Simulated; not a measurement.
# The vacancy V_Cl (site 1) in K2SnCl6 (P2_1/c) at charge −1, part 2 of 2

How does the lattice of K2SnCl6 (P2_1/c) respond to V_Cl (site 1) at charge −1, and which states lie at the filling edge? The model is a cell of 54 host atoms with 1 Cl taken out.

Plane-wave PAW DFT, PBEsol; relaxation and single points of a defect supercell at fixed charge in a uniform background.

So far: The starting structure; Geometry, PBEsol.

## (2) Geometry, PBEsol (continued)

Level of this step: plane-wave PAW DFT, PBEsol; relaxation of all atoms of a defect supercell at fixed charge in a uniform background.

The steps of the relaxation:

```csv
step,energy less that of the first step (eV),largest force component (eV/Å)
1,0.0000,1.7462
2,-0.9660,0.6278
3,-1.3297,0.3427
4,-1.4237,0.1177
5,-1.4520,0.1054
6,-1.4597,0.0752
7,-1.4635,0.0260
8,-1.4662,0.0222
9,-1.4612,0.0856
10,-1.4672,0.0112
```

Relaxation step 9 was tried and not accepted.

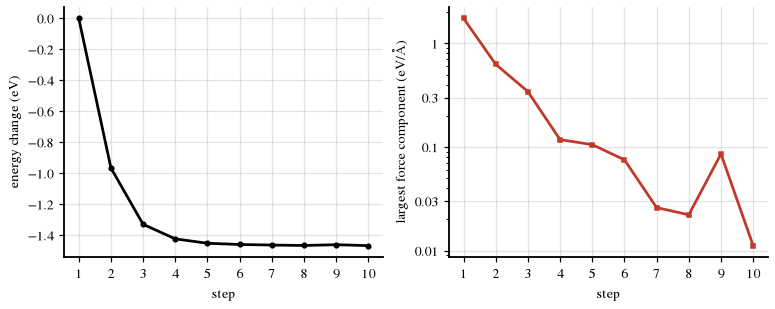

Energy and largest force along the relaxation.

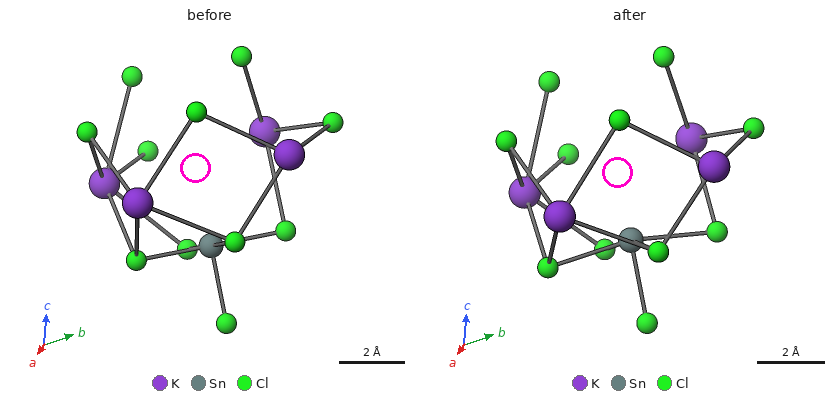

Before and after: the atoms that start within 5 Å of the centre. K11, which moves most, is ringed if it is among them. A ring with no atom in it marks the empty centre.

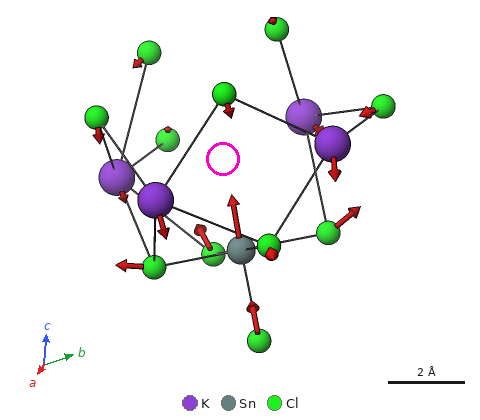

Displacements in the relaxation from the typed sites near the centre, exaggerated, the mean shift taken out; the longest in the cell stands for 0.43 Å. A ring marks the centre wherever it is empty.

The atoms that moved most (Å, from the sites as typed, ahead of the random displacement, the mean shift of all atoms taken out):

```csv
atom,dx,dy,dz,length
K11,-0.328,0.129,0.240,0.427
Sn17,-0.104,-0.021,0.376,0.391
Cl19,-0.234,-0.249,0.183,0.388
Cl37,-0.250,-0.159,0.244,0.384
K1,0.069,0.223,0.235,0.331
K10,0.223,-0.103,0.219,0.329
K2,-0.131,-0.201,0.183,0.302
Cl22,-0.237,0.144,0.092,0.292
```

The largest force component ends at 0.0112 eV/Å, within the tolerance of 0.02 eV/Å. The energy fell by 1.47 eV, counted from the randomly displaced start.

Neighbours of the ideal centre at the end:

```csv
atom,distance (Å)
Sn17,2.055
K4,3.196
K7,3.273
Cl19,3.554
Cl22,3.574
Cl41,3.586
Cl46,3.645
Cl32,3.684
```

## (3) Single point on the relaxed structure

The relaxed structure is kept and the sampling changed to a 2×2×2 shifted mesh. This run also reports how far each state near the gap is spread.

The sampling is now a 2×2×2 shifted mesh.

Input file qm1.point/input.yaml:

```yaml
crystal:
  checkpoint: "../qm1.relax.run"
  host: checkpoint
total_charge: -1
basis:
  ecutwfc: 420
  xc_grid: 2
hamiltonian:
  xc: pbesol
kpoints:
  mp_grid: { grid: [2, 2, 2], shift: [0.5, 0.5, 0.5] }
scf:
  occupations: { method: fermi_dirac, width: 0.01 }
  max_iter: 100
output:
  forces: true
  eigenvalues: true
  charged_corrections:
    epsilon: 2.87
    static_epsilon: [[6.18, 0.0, -0.06], [0.0, 5.71, 0.0], [-0.06, 0.0, 6.23]]
    defect_position: [0.388953, 0.603574, 0.241929]
  eigenstates: { localisation: true }
  populations: true
  band_densities: [{ bands: [v1, v1] }, { bands: [c1, c1] }]
  write_density: true
  write_potential: true
  volumetric_format: npy
checkpoint:
  read: "../qm1.relax.run"
  write: "../qm1.point.run"
  compress: false
  write_wavefunctions: false
  write_every: 100000
```

The run is started by

```sh
$ dft run input.yaml --threads 4 --pin off --max-ram 7536MiB --backend cpu --events-out ev --progress --plain --runs-dir out
```

Numbers of over 12 decimals in the logs are rounded to 6 here.

What it wrote:

```text
[...]
crystal.checkpoint: the structure is that of <dir>, a `relax` run, at its step 10: its result, under pbesol at a charge of -1 e; 53 atoms read, 0 with a starting moment; crystal.structure_sha256 for this input is
[...]
Crystal: 53 atoms, lattice volume = 1525.918 Å³
Basis set: ecut = 420 eV, 29843 PW (Γ), exchange–correlation on 216×144×162 points (8 copies of the dense FFT grid, shifted against one another)
Bands: 272, of which v1, the nominal top of the filled ones, is band 219 counted from 1 (218 counted from 0)
Symmetry: 1 space group operations
[...]
k-points: 4 of 8 (time reversal used)
[...]
Stability of the state it starts from, as read at its close in the unpolarized treatment: not read negative (Ritz values of 1 − χ₀K, real part plus size of imaginary part, from 0.98 to 1.2, by its mixing steps under no symmetry)
[...]
iter 1 solved again at ethr=1.10e-7 eV; its pass at ethr=3.10e-3 eV (dr2=4.82e-4 eV) is discarded
[...]
SCF iter   5: F=-91092.981804 eV  HF=-91092.981804 eV  |F-HF|=4.53e-9  |Δ(HF+E_count)|=   1.73e-7  Δρ=9.77e-7  dr2=2.82e-8  ethr=2.28e-11  ⟨swp⟩=18.2  Hψ=8647  notcnv=0
SCF 1 converged in 5 iterations: F = -91092.981804 eV  dr2 = 2.82e-8
[...]
SCF converged after 5 iterations
Free energy (F): -91092.981804 eV
[...]
Internal energy: -91092.981804 eV  (E = F + TS)
E sigma→0 (E₀):  -91092.981804 eV
Fermi energy:    3.882536 eV
[...]
--- Forces (eV/Å), atoms counted from 1 ---
  atom   1  K      0.00175600     0.00023237     0.00129145
  atom   2  K     -0.00166688    -0.00151452    -0.00146860
  [... 1 atom left out ...]
  atom   4  K     -0.00207652    -0.00348689    -0.00114653
  [... 2 atoms left out ...]
  atom   7  K      0.00552926    -0.00153820    -0.00099542
  [... 9 atoms left out ...]
  atom  17  Sn    -0.00849729     0.01083542    -0.01129551
  [... 1 atom left out ...]
  atom  19  Cl     0.00176618     0.00591482    -0.00236096
  [... 2 atoms left out ...]
  atom  22  Cl     0.00411745    -0.00651851     0.00366380
  [... 6 atoms left out ...]
  atom  29  Cl    -0.00244542     0.00527521     0.00356781
  [... 2 atoms left out ...]
  atom  32  Cl     0.00169204    -0.00785160    -0.00288935
  [... 2 atoms left out ...]
  atom  35  Cl    -0.00067405    -0.00004832    -0.00145981
  [... 5 atoms left out ...]
  atom  41  Cl    -0.00001211    -0.00128485    -0.00009448
  [... 4 atoms left out ...]
  atom  46  Cl    -0.00550329    -0.00043572     0.01135387
  [... 7 atoms left out ...]
  max |Σ_I F_I| component: 2.82e-5 eV/Å
--- Charged-cell corrections in eV (Makov–Payne, q = -1.000 e, ε = 2.870 of the electrons, [[6.180, 0.000, -0.060], [0.000, 5.710, 0.000], [-0.060, 0.000, 6.230]] with the ions) ---
[...]
E_corr1          = +0.606632  (monopole, q²α_M/2εL)
  F Makov-Payne    = n/a  (the rows are of the electrons' constant alone; dft place-levels tells what screens the charge)
[...]
--- Band table (eV) ---
[...]
[... further k-points left out ...]
--- Löwdin populations: 53 sites ---
  site symbol       q [e]
     0      K      8.2479
     1      K      8.2519
  [... 1 atom left out ...]
     3      K      8.2473
  [... 2 atoms left out ...]
     6      K      8.2413
  [... 9 atoms left out ...]
    16     Sn     13.4336
  [... 1 atom left out ...]
    18     Cl      7.5526
  [... 2 atoms left out ...]
    21     Cl      7.5373
  [... 6 atoms left out ...]
    28     Cl      7.4046
  [... 2 atoms left out ...]
    31     Cl      7.4064
  [... 2 atoms left out ...]
    34     Cl      7.3940
  [... 5 atoms left out ...]
    40     Cl      7.5452
  [... 4 atoms left out ...]
    45     Cl      7.5371
  [... 7 atoms left out ...]
  spilling = 0.004211 (of n_electrons = 438.000000)
--- Band densities, each state counted as filled ---
  window                                       electrons  max residual (eV)  cut levels
  bands: [v1, v1]                               2.000000             3.0e-9           0
  bands: [c1, c1]                               2.000000             1.7e-4           0
```

Run time: 100 s. Hardware: 4 threads of Arm Neoverse V2, shared host; peak memory 5.4 GiB.

Under PBEsol at a 2×2×2 shifted mesh the largest force component on this structure is 0.01 eV/Å.

From eigenstates.tsv, first k-point; energies on the run's zero. The participation number counts the atoms that a state is spread over, of 53; bands count from 0.

```csv
spin,band,energy (eV),occupation,participation,largest share on,share
both,213,1.629,2.00,5.6,Cl46,0.27
both,214,1.676,2.00,5.0,Cl41,0.32
both,215,1.764,2.00,6.0,Cl22,0.23
both,216,1.829,2.00,5.0,Cl22,0.32
both,217,1.899,2.00,2.8,Cl19,0.55
both,218,3.252,2.00,5.2,Sn17,0.32
both,219,4.547,0.00,21.6,Sn15,0.11
both,220,4.712,0.00,20.3,Sn14,0.12
both,221,4.842,0.00,15.8,Sn18,0.16
both,222,4.856,0.00,23.1,Sn15,0.11
both,223,4.899,0.00,12.7,Sn13,0.17
```

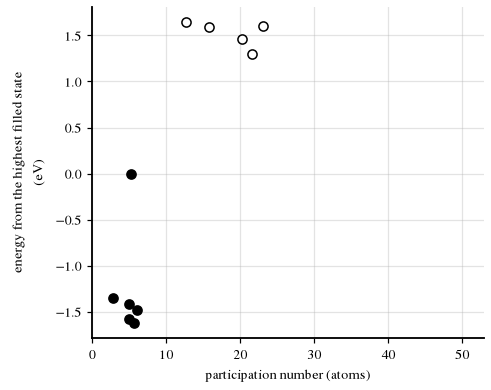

States next to the filling edge at the first k-point: energy against spread. Filled marks are occupied, open marks empty.

Under PBEsol at the first k-point of a 2×2×2 shifted mesh, the highest filled state is spread over 5 of 53 atoms, and the lowest empty one, 1.30 eV above it, is spread over 22 of 53 atoms.

Löwdin populations of the atoms near the centre, and their excess over far atoms of the same element, which can also hold differences between inequivalent host sites (the log counts sites from 0):

```csv
atom,distance from the centre (Å),electrons,excess
Sn17,2.06,13.434,0.551
K4,3.20,8.247,-0.002
K7,3.27,8.241,-0.008
Cl19,3.55,7.553,0.164
Cl22,3.57,7.537,0.149
Cl41,3.59,7.545,0.156
Cl46,3.65,7.537,0.148
Cl32,3.68,7.406,0.018
```

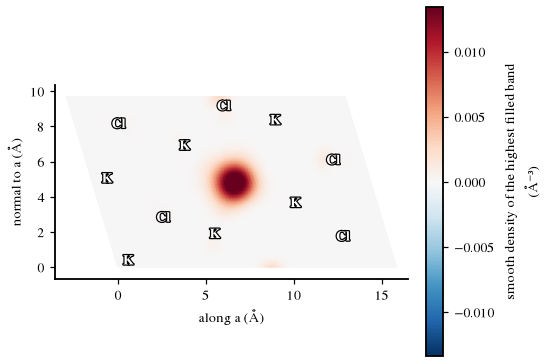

Smooth density of the highest filled band in the ab plane at fractional z = 0.242, through the centre, with atoms of K and Cl within 0.45 Å of it.

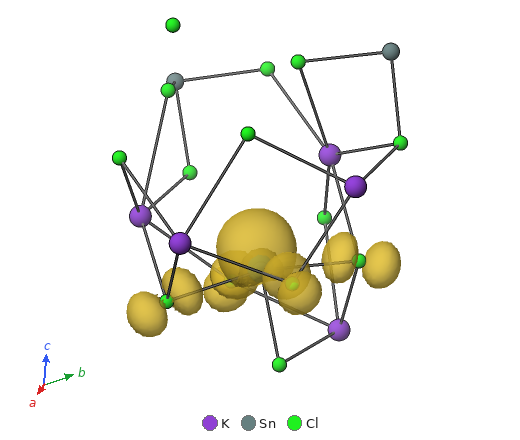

Surfaces of smooth density of the highest filled band = ±0.05 Å⁻³, which hold about 50 % of the integral of its size. The two colours are the two signs. Atoms within 5.5 Å of the centre are drawn. Bonds to atoms that aren't drawn are left out.

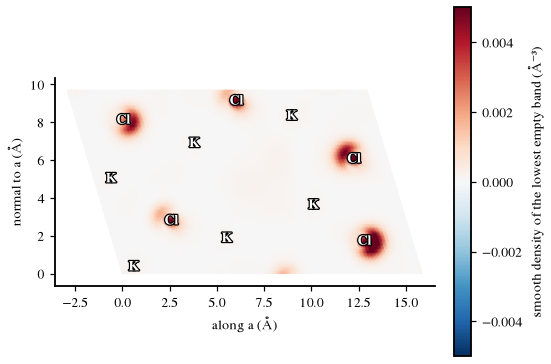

Smooth density of the lowest empty band in the ab plane at fractional z = 0.242, through the centre, with atoms of K and Cl within 0.45 Å of it.

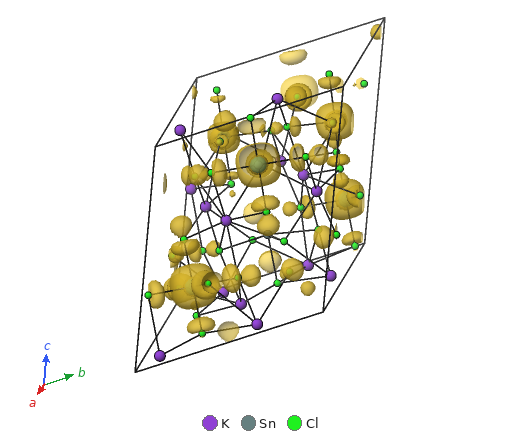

Surfaces of smooth density of the lowest empty band = ±0.01 Å⁻³, which hold about 50 % of the integral of its size. The two colours are the two signs. Bonds to atoms that aren't drawn are left out.

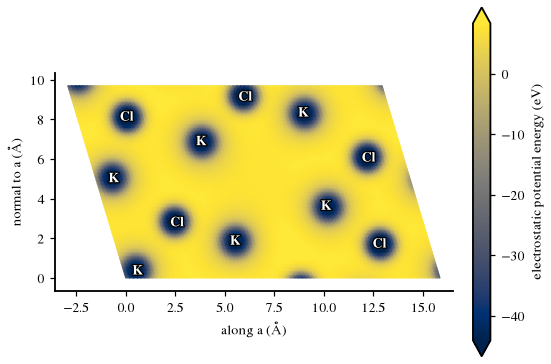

Electrostatic potential energy in the ab plane at fractional z = 0.242, through the centre, with atoms of K and Cl within 0.45 Å of it. With pseudopotentials it is smooth inside the atoms' cores, unlike the true potential.

## (4) Results

```
charge                                                                 : −1
total moment                                                           : none, the run has no spin polarisation
energy gained in the first finished relaxation of this state as set up : 1.47 eV, from the randomly displaced start
largest displacement from the ideal sites                              : 0.43 Å
atoms nearest to the centre                                            : Sn 2.06, K 3.20, K 3.27, Cl 3.55, Cl 3.57, Cl 3.59, Cl 3.65 Å
highest filled state at the first k-point                              : spread over 5 of 53 atoms
lowest empty state at the first k-point                                : 1.30 eV above it, spread over 22 of 53 atoms
```

At charge −1 the cell relaxes by 1.47 eV from its start (a figure that depends in part on that start) in its first finished relaxation; after the last one (PBEsol) atoms stand up to 0.43 Å from the ideal sites; at the first k-point the highest filled state is spread over 5 of 53 atoms and the lowest empty one lies 1.30 eV above it. The energy fell by 1.467 eV from the randomly displaced start; against the sites as typed, K11 ends farthest off, by 0.43 Å, once the mean shift is taken out. Atoms in the farther half of the cell moved by 0.11 Å (median): the host may distort by itself, the coarse k-points may move its atoms, or the cell is too small for the defect's strain, so these moves and energies may not be those of an isolated defect. Keep in mind: PBEsol makes the gap too small and tends to spread out bound carriers; spin–orbit coupling, which can matter with heavy atoms, is left out.

[Logs are printed without paths, hosts, clocks, repeated set-up lines and the standing remarks that a program may print on its own settings, such as how far it seeks lower states.]

[Hosts, paths, dates, database ids (printed as entryN), source tags and the programs' standing remarks are cut or masked in the printed files.]

[A defect's name tells the site on which it was built; relaxed atoms can leave that site.]

[For some hosts the program warned that the k-mesh of the response run may be too coarse for force constants and the static dielectric constant; such warnings are not shown here.]
